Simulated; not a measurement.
**The substitutional impurity B_C in SiC (P6_3mc) at charge −1**

One charge state (−1) of a substitutional impurity in SiC (P6_3mc), run in a cell of 108 host atoms with 1 C taken out and 1 B put in.

Program: an electronic-structure code. Level of theory: plane-wave PAW DFT, r2SCAN and HSE06; relaxation and single points of a defect supercell at fixed charge in a uniform background. Results are calculated unless marked as measured.

### 1. The starting structure

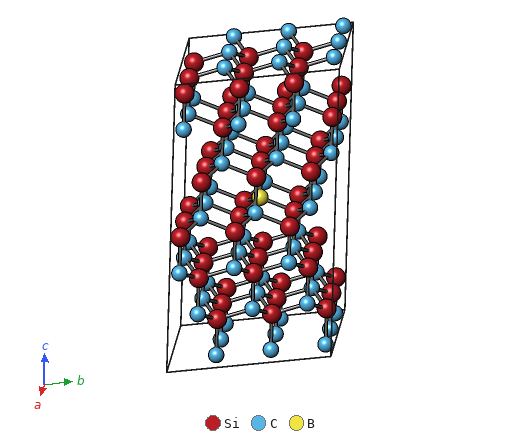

Start, viewed slightly off an axis; silicon red, carbon blue, boron yellow. Bonds to atoms that aren't drawn are left out. Some periodic images of atoms are drawn too.

The cell holds 108 atoms: 54 Si, 53 C and 1 B. Cell: a = 9.236 Å, b = 9.236 Å, c = 15.108 Å, α = 90.0°, β = 90.0°, γ = 120.0°. It derives from SiC (space group P6_3mc). Nearest the centre at fractional (0.556, 0.444, 0.542): B59 at 0.00 Å, Si89 at 1.89 Å, Si53 at 1.89 Å, Si101 at 1.89 Å, Si51 at 1.89 Å, C23 at 3.08 Å, C47 at 3.08 Å, C11 at 3.08 Å. The cell carries charge −1.

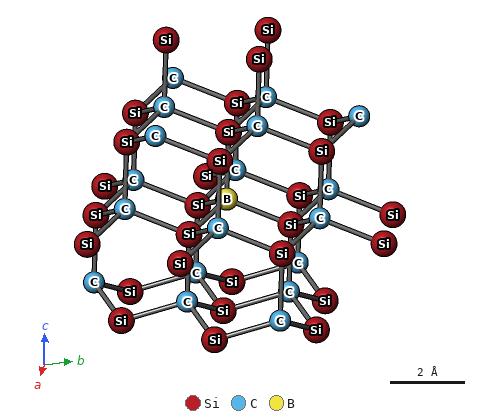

The atoms within 5 Å of the centre.

Screening for the image-charge correction: ε∞ = (7.09, 7.09, 7.35), ε0 = (10.43, 10.43, 10.95), computed on the host (DFPT, PBEsol, on the r2SCAN cell), and a cell off the functional's own equilibrium shifts the ionic part.

The cell's shortest repeat is 9.2 Å.

### 2. Relaxing the atoms, r2SCAN

Random displacements of about 0.05 Å break the site symmetry at the start, so that the relaxation can reach a distorted minimum if there is one. Forces are taken at one point at (¼, ¼, ¼). The cell holds 1 electron more than the neutral one, with a uniform background that keeps it neutral on the whole.

The input, qm1.relax/input.yaml:

```yaml
crystal:
  lattice:
    - [3.07866498, 0.0, 0.0]
    - [-1.53933249, 2.66620208, 0.0]
    - [0.0, 0.0, 15.1078644]
  atoms:
    - { symbol: Si, position: [0.333333, 0.666667, 0.832985] }
    - { symbol: Si, position: [0.666667, 0.333333, 0.332985] }
    - { symbol: Si, position: [0.666667, 0.333333, 0.666501] }
    - { symbol: Si, position: [0.333333, 0.666667, 0.166501] }
    - { symbol: Si, position: [0.0, 0.0, 0.499722] }
    - { symbol: Si, position: [0.0, 0.0, 0.999722] }
    - { symbol: C, position: [0.0, 0.0, 0.874367] }
    - { symbol: C, position: [0.0, 0.0, 0.374367] }
    - { symbol: C, position: [0.333333, 0.666667, 0.707997] }
    - { symbol: C, position: [0.666667, 0.333333, 0.207997] }
    - { symbol: C, position: [0.666667, 0.333333, 0.541528] }
    - { symbol: C, position: [0.333333, 0.666667, 0.041528] }
  supercell: [3, 3, 1]
  defects: [{ substitution: { at: 58, symbol: B } }]
total_charge: -1
basis:
  ecutwfc: 500
  xc_grid: 2
hamiltonian:
  xc: r2scan
  pseudopotentials: { kind: paw, paw: { folder: soft_1 } }
kpoints:
  mp_grid: { grid: [1, 1, 1], shift: [0.25, 0.25, 0.25] }
scf:
  occupations: { method: fixed }
  max_iter: 80
output:
  forces: true
  charged_corrections:
    epsilon: [7.09, 7.09, 7.35]
    static_epsilon: [10.43, 10.43, 10.95]
    defect_position: [0.555556, 0.444444, 0.541529]
relax:
  f_tol: 0.02
  max_steps: 60
  random_displacement: { amplitude: 0.05, seed: 108 }
checkpoint:
  write: "../qm1.relax.run"
  compress: false
  write_wavefunctions: true
  write_every: 100000
```

Started as:

```
$ dft run input.yaml --threads 8 --pin off --max-ram 18841MiB --backend cpu --events-out ev --progress --plain --runs-dir out
```

Numbers of over 12 decimals in the logs are rounded to 6 here.

Log:

```text
[... repeated set-up lines and file paths are left out, and long positions are rounded to six places ...]
Engine: dft, aarch64-unknown-linux-gnu
Pseudopotentials: kind: paw
Pseudopotential: Si, paw, valence charge 4, recommended cutoff 500 eV (meta_gga), soft_1/Si.paw
Pseudopotential: C, paw, valence charge 4, recommended cutoff 500 eV (meta_gga), soft_1/C.paw
Pseudopotential: B, paw, valence charge 3, recommended cutoff 500 eV (meta_gga), soft_1/B.paw
Functional definition: r2SCAN
  parameter k0 = 0.174
  parameter k1 = 0.065
  parameter a1 = 4.9479
  exchange = r2scan_x(k0 = k0, k1 = k1, a1 = a1)
  correlation = r2scan_c
Crystal: 108 atoms, lattice volume = 1116.095 Å³
Basis set: ecut = 500 eV, 28399 PW (Γ), exchange–correlation on 144×144×240 points (8 copies of the dense FFT grid, shifted against one another)
Bands: 324, of which v1, the nominal top of the filled ones, is band 216 counted from 1 (215 counted from 0)
Symmetry: 1 space group operations
k-points: 1
Non-local potential: Si, projectors of the file, l = 0: 2, l = 1: 2, l = 2: 1
Non-local potential: C, projectors of the file, l = 0: 2, l = 1: 2, l = 2: 1
Non-local potential: B, projectors of the file, l = 0: 2, l = 1: 2, l = 2: 1
PAW form: soft (Blöchl's): semilocal exchange-correlation on the pseudo side does not see the compensation charge
PAW frozen core: Si, regenerated for the run's functional (the file was generated under x = pbe(κ = 0.804, μ = 0.219515), c = pbe(β = 0.066725))
PAW frozen core: C, regenerated for the run's functional (the file was generated under x = pbe(κ = 0.804, μ = 0.219515), c = pbe(β = 0.066725))
PAW frozen core: B, regenerated for the run's functional (the file was generated under x = pbe(κ = 0.804, μ = 0.219515), c = pbe(β = 0.066725))
PAW one-centre angular grid: Si, 302 points (default); XC on 160 Gauss nodes
PAW one-centre angular grid: C, 302 points (default); XC on 219 of its mesh's 2255 points in the sphere
PAW one-centre angular grid: B, 302 points (default); XC on 223 of its mesh's 2233 points in the sphere
Initial density: superposition of atomic densities (chi_scale 0.1, normalization cell, long waves kept (reshape's long-wave potential 0.20 eV rms))
Initial wavefunctions: pseudopotential atomic-orbital guess
Functional: x = r2scan, c = r2scan; τ floored in thin density (d = 2e-4 eV/Å³)
SCF iter   1: F=—  HF=-48084.059964 eV  |F-HF|=—  |Δ(HF+E_count)|=         —  Δρ=1.32e-1  dr2=2.42e2  dr2_τ=2.74e1  ethr=3.10e-3  ⟨swp⟩=5.0  Hψ=1114  notcnv=0  defer=103
preconditioner: auto → Resta (q_TF=auto, 2.329 Å⁻¹)  ε∞=3.9  [insulator: Δε(μ)=4.110 eV  Ē_g=13.646 eV  n_scr=244 (ndim 8)  ℏωp=23.1 eV  f_vac=0.000  ε∞_Penn≈3.9]
SCF iter   2: F=—  HF=-48023.985994 eV  |F-HF|=—  |Δ(HF+E_count)|=    6.01e1  Δρ=4.91e-2  dr2=2.63e1  dr2_τ=2.63e0  ethr=3.10e-3  ⟨swp⟩=3.0  Hψ=678  notcnv=0  defer=103
SCF iter   3: F=—  HF=-48025.143493 eV  |F-HF|=—  |Δ(HF+E_count)|=    1.16e0  Δρ=1.83e-2  dr2=2.50e0  dr2_τ=8.96e-2  ethr=3.10e-3  ⟨swp⟩=3.0  Hψ=427  notcnv=0  defer=106
SCF iter   4: F=—  HF=-48025.603528 eV  |F-HF|=—  |Δ(HF+E_count)|=   4.60e-1  Δρ=1.83e-3  dr2=3.35e-2  dr2_τ=5.01e-3  ethr=5.79e-4  ⟨swp⟩=3.0  Hψ=550  notcnv=0  defer=106
SCF iter   5: F=—  HF=-48025.608417 eV  |F-HF|=—  |Δ(HF+E_count)|=   4.89e-3  Δρ=4.97e-4  dr2=2.44e-3  dr2_τ=1.19e-4  ethr=7.75e-6  ⟨swp⟩=3.0  Hψ=388  notcnv=0  defer=106
SCF iter   6: F=—  HF=-48025.608917 eV  |F-HF|=—  |Δ(HF+E_count)|=   5.00e-4  Δρ=1.20e-4  dr2=2.55e-4  dr2_τ=1.73e-5  ethr=5.65e-7  ⟨swp⟩=3.0  Hψ=542  notcnv=0  defer=106
SCF iter   7: F=—  HF=-48025.608922 eV  |F-HF|=—  |Δ(HF+E_count)|=   4.45e-6  Δρ=3.11e-5  dr2=1.24e-5  dr2_τ=9.93e-7  ethr=5.90e-8  ⟨swp⟩=3.0  Hψ=437  notcnv=0  defer=106
SCF iter   8: F=-48025.608923 eV  HF=-48025.608923 eV  |F-HF|=1.25e-7  |Δ(HF+E_count)|=   1.09e-6  Δρ=7.04e-6  dr2=6.21e-7  dr2_τ=6.67e-8  ethr=2.31e-9  ⟨swp⟩=4.0  Hψ=923  notcnv=0
SCF 1 converged in 8 iterations: F = -48025.608923 eV  dr2 = 6.21e-7
  greatest PAW one-centre occupation: 0.667 electrons in one spin orbital (limit 2), on the C atom at site 55 (counted from 0), in its partial waves of l = 0
relax step   1: F+E_penalty+E_count = -48025.60892254 eV  Δ(F+E_penalty+E_count) = +0.000e0 eV  max|allowed force component| = 2.194e0 eV/Å  Δτ_max = 0.0000 Å  (8 SCF iters, dr2 threshold 1.00e-5 eV, accepted)
[... the SCF cycles and remarks between the steps are left out from here to the last step ...]
relax step   2: F+E_penalty+E_count = -48028.17094605 eV  Δ(F+E_penalty+E_count) = -2.562e0 eV  max|allowed force component| = 1.028e0 eV/Å  Δτ_max = 0.0724 Å  (6 SCF iters, dr2 threshold 1.00e-4 eV, accepted)
relax step   3: F+E_penalty+E_count = -48028.96550386 eV  Δ(F+E_penalty+E_count) = -7.946e-1 eV  max|allowed force component| = 1.008e-1 eV/Å  Δτ_max = 0.0390 Å  (5 SCF iters, dr2 threshold 6.61e-5 eV, accepted)
relax step   4: F+E_penalty+E_count = -48028.96709977 eV  Δ(F+E_penalty+E_count) = -1.596e-3 eV  max|allowed force component| = 1.186e-1 eV/Å  Δτ_max = 0.0102 Å  (5 SCF iters, dr2 threshold 6.36e-7 eV, accepted)
relax step   5: F+E_penalty+E_count = -48028.96876957 eV  Δ(F+E_penalty+E_count) = -1.670e-3 eV  max|allowed force component| = 9.180e-3 eV/Å  Δτ_max = 0.0082 Å  (4 SCF iters, dr2 threshold 8.80e-7 eV, accepted)
iter 1 solved again at ethr=1.58e-10 eV; its pass at ethr=3.10e-3 eV (dr2=6.84e-7 eV) is discarded
SCF iter   1: F=—  HF=-48028.968769 eV  |F-HF|=—  |Δ(HF+E_count)|=         —  Δρ=9.71e-6  dr2=6.84e-7  dr2_τ=5.27e-8  ethr=1.58e-10  ⟨swp⟩=1.0  Hψ=730  notcnv=0  defer=106
SCF iter   2: F=—  HF=-48028.968770 eV  |F-HF|=—  |Δ(HF+E_count)|=   2.35e-7  Δρ=5.80e-6  dr2=2.26e-7  dr2_τ=6.50e-9  ethr=1.58e-10  ⟨swp⟩=3.0  Hψ=423  notcnv=0  defer=106
SCF iter   3: F=-48028.968770 eV  HF=-48028.968770 eV  |F-HF|=3.46e-9  |Δ(HF+E_count)|=   1.94e-7  Δρ=1.07e-6  dr2=1.07e-8  dr2_τ=2.18e-9  ethr=2.31e-11  ⟨swp⟩=4.0  Hψ=923  notcnv=0
SCF 6 converged in 3 iterations: F = -48028.968770 eV  dr2 = 1.07e-8
relax step   6: F+E_penalty+E_count = -48028.96876971 eV  Δ(F+E_penalty+E_count) = -1.389e-7 eV  max|allowed force component| = 9.180e-3 eV/Å  Δτ_max = 0.0000 Å  (3 SCF iters, accepted)
NSCF: frozen V_eff on 1 k-points
the band table was solved once a step of the walk had ended and its energy, with any forces and stress, was formed, with the checks that follow a solve (1770 applications of the Hamiltonian). They found nothing against the state; [...]
iter 1 solved again at ethr=2.49e-12 eV; its pass at ethr=3.10e-3 eV (dr2=1.07e-8 eV) is discarded
SCF iter   1: F=—  HF=-48028.968770 eV  |F-HF|=—  |Δ(HF+E_count)|=         —  Δρ=1.07e-6  dr2=1.08e-8  dr2_τ=2.18e-9  ethr=2.49e-12  ⟨swp⟩=1.0  Hψ=900  notcnv=0
SCF iter   2: F=-48028.968770 eV  HF=-48028.968770 eV  |F-HF|=2.64e-9  |Δ(HF+E_count)|=   3.57e-9  Δρ=6.10e-7  dr2=2.96e-9  dr2_τ=1.13e-10  ethr=2.49e-12  ⟨swp⟩=3.0  Hψ=710  notcnv=0
SCF 7 converged in 2 iterations: F = -48028.968770 eV  dr2 = 2.96e-9
NSCF: frozen V_eff on 1 k-points
the band table was solved once a step of the walk had ended and its energy, with any forces and stress, was formed, with the checks that follow a solve (1052 applications of the Hamiltonian). They found nothing against the state; [...]
SCF converged after 2 iterations
Free energy (F): -48028.968770 eV
Harris-Foulkes:  -48028.968770 eV  (|F-HF|=2.64e-9)
Internal energy: -48028.968770 eV  (E = F + TS)
E sigma→0 (E₀):  -48028.968770 eV
Fermi energy:    9.522513 eV
--- Per-component energies (eV) ---
  E_band       = 1375.033609
  E_kinetic    = 7195.555873
  E_local      = -5082.163096  (includes V_loc(G=0)·N_el)
  E_nonlocal   = 2370.518995
  E_hartree    = 1728.011673
  E_xc         = -5477.159389
  E_vxc        = -6359.166050  (∫ρ·V_xc dr)
  E_paw        = -33454.087444  (= ΣΔE_a)
  E_vpaw       = -501.189907  (= ΣTr[D̂ρ^β])
  E_aug_tail   = 0.000797  (compensation charges beyond the density's cutoff)
  E_vtau       = 295.453647  (kinetic-family band-sum trace: ∫τ·v_τ [+ j·A + Jᵃ·Aᵃ] dr)
  E_ewald      = -15304.187333
  E_core_change = -5.458845  (= ΣΔE_core)
  E_smearing   = -0.000000  (= −TS)
  E_closure    = 0.000000  (closes the sum)
  E_deformation_potential = -18.093434  (in the stress; not in F)
  Σ components = -48028.968770   (vs F -48028.968770, Δ=0.00e0)
--- Forces (eV/Å), atoms counted from 1 ---
  atom   1  Si     0.00107783    -0.00017477     0.00304591
  atom   2  Si    -0.00274666    -0.00151722    -0.00446302
  [... 8 atoms left out ...]
  atom  11  C     -0.00070606     0.00173962     0.00094144
  [... 11 atoms left out ...]
  atom  23  C      0.00681299    -0.00188429    -0.00203906
  [... 23 atoms left out ...]
  atom  47  C     -0.00019395     0.00004941    -0.00045640
  [... 3 atoms left out ...]
  atom  51  Si    -0.00145100     0.00400588     0.00762751
  [... 1 atom left out ...]
  atom  53  Si    -0.00247845     0.00284356     0.00313583
  [... 5 atoms left out ...]
  atom  59  B      0.00282717    -0.00133758    -0.00954279
  [... 11 atoms left out ...]
  atom  71  C      0.00236210    -0.00294890     0.00025537
  [... 17 atoms left out ...]
  atom  89  Si    -0.00444275     0.00113010     0.00422283
  [... 11 atoms left out ...]
  atom 101  Si    -0.00383538     0.00144052     0.00349556
  [... 5 atoms left out ...]
  atom 107  C     -0.00309800    -0.00055404     0.00259880
  [... 1 atom left out ...]
  max |Σ_I F_I| component: 7.90e-2 eV/Å
--- Charged-cell corrections in eV (Makov–Payne, q = -1.000 e, ε = [10.430, 10.430, 10.950]) ---
  F (periodic)     = -48028.968770  (uncorrected; the corrections below are reported, never added to it)
  E_corr1          = +0.166523  (monopole, q²α_M/2ε̄L, of the cell on which ε is isotropic)
  F Makov-Payne    = -48028.802247  (F + E_corr1; no measured alignment; for a localised charge, not one spread in a band: unchecked)
  no potential alignment in this run, which stands beside a crystal: run the host's input off dft write-host-input, and read the two finished runs by dft place-levels (neither reads a slab, a wire or a sheet, whose cell leaves a vacuum)
--- Band table (eV) ---
  k-point 0: bands = ["-6.4899", "-6.1553", "-6.0188", "-5.9804", [... 316 left out ...] "18.0858", "18.1071", "18.1354", "18.1893"]
--- Relaxed structure (6 steps of the walk, 6 accepted, 0 SCFs on fresh bases) ---
  F+E_penalty+E_count = -48028.96876971 eV   max|allowed force component| = 9.180e-3 eV/Å
  atoms:
    - { symbol: Si, position: [0.111833, 0.221741, 0.832522] }
    - { symbol: Si, position: [0.221640, 0.111624, 0.332858] }
    [... 8 atoms left out ...]
    - { symbol: C, position: [0.219973, 0.109394, 0.541381] }
    [... 11 atoms left out ...]
    - { symbol: C, position: [0.219738, 0.444232, 0.541432] }
    [... 23 atoms left out ...]
    - { symbol: C, position: [0.555686, 0.109121, 0.541366] }
    [... 3 atoms left out ...]
    - { symbol: Si, position: [0.555608, 0.444205, 0.667770] }
    [... 1 atom left out ...]
    - { symbol: Si, position: [0.331429, 0.332934, 0.499407] }
    [... 5 atoms left out ...]
    - { symbol: B, position: [0.555574, 0.444484, 0.541608] }
    [... 11 atoms left out ...]
    - { symbol: C, position: [0.555772, 0.780243, 0.541431] }
    [... 17 atoms left out ...]
    - { symbol: Si, position: [0.667411, 0.332597, 0.499340] }
    [... 11 atoms left out ...]
    - { symbol: Si, position: [0.667084, 0.668583, 0.499378] }
    [... 5 atoms left out ...]
    - { symbol: C, position: [0.890633, 0.780063, 0.541370] }
    [... 1 atom left out ...]
```

Elapsed: 1.7 min, on 8 threads of Arm Neoverse V1, shared host; peak memory 3.1 GiB; 13 min of CPU time.

Step by step:

```tsv
step	energy less that of the first step (eV)	largest force component (eV/Å)
1	0.0000	2.1939
2	-2.5620	1.0283
3	-3.3566	0.1008
4	-3.3582	0.1186
5	-3.3598	0.0092
6	-3.3598	0.0092
```

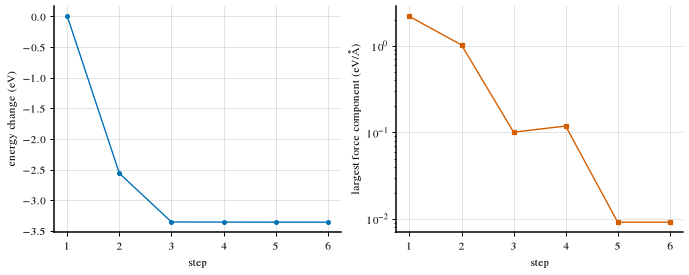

Energy and largest force along the relaxation.

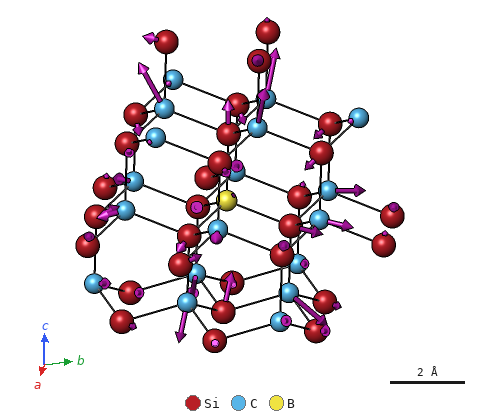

Displacements in the relaxation from the typed sites near the centre, exaggerated; the longest in the cell stands for 0.03 Å.

The atoms that moved most (Å, from the sites as typed, ahead of the random displacement):

```tsv
atom	dx	dy	dz	length
C45	0.003	-0.016	0.029	0.034
C104	-0.009	0.024	-0.022	0.033
C93	0.015	0.005	0.029	0.033
C56	-0.024	-0.004	-0.022	0.033
C57	-0.009	0.005	0.030	0.031
C92	0.007	-0.004	-0.022	0.024
C71	-0.011	0.021	-0.002	0.024
C23	-0.023	-0.001	-0.002	0.023
```

The largest force component ends at 0.0092 eV/Å, within the tolerance of 0.02 eV/Å. The energy fell by 3.36 eV, counted from the randomly displaced start.

Neighbours of B59 at the end:

```tsv
atom	distance (Å)
Si89	1.900
Si101	1.903
Si53	1.903
Si51	1.906
C107	3.097
C11	3.097
C95	3.098
C47	3.098
C71	3.100
C23	3.101
C57	3.108
C93	3.112
C92	3.113
C45	3.113
C104	3.120
C56	3.120
```

(Continued in part 2 of 2.)

[Logs are printed without paths, hosts, clocks, repeated set-up lines and the standing remarks that a program may print on its own settings, such as how far it seeks lower states.]

[Hosts, paths, dates, database ids (printed as entryN), source tags and the programs' standing remarks are cut or masked in the printed files.]

[A defect's name tells the site on which it was built; relaxed atoms can leave that site.]

[For some hosts the program warned that the k-mesh of the response run may be too coarse for force constants and the static dielectric constant; such warnings are not shown here.]
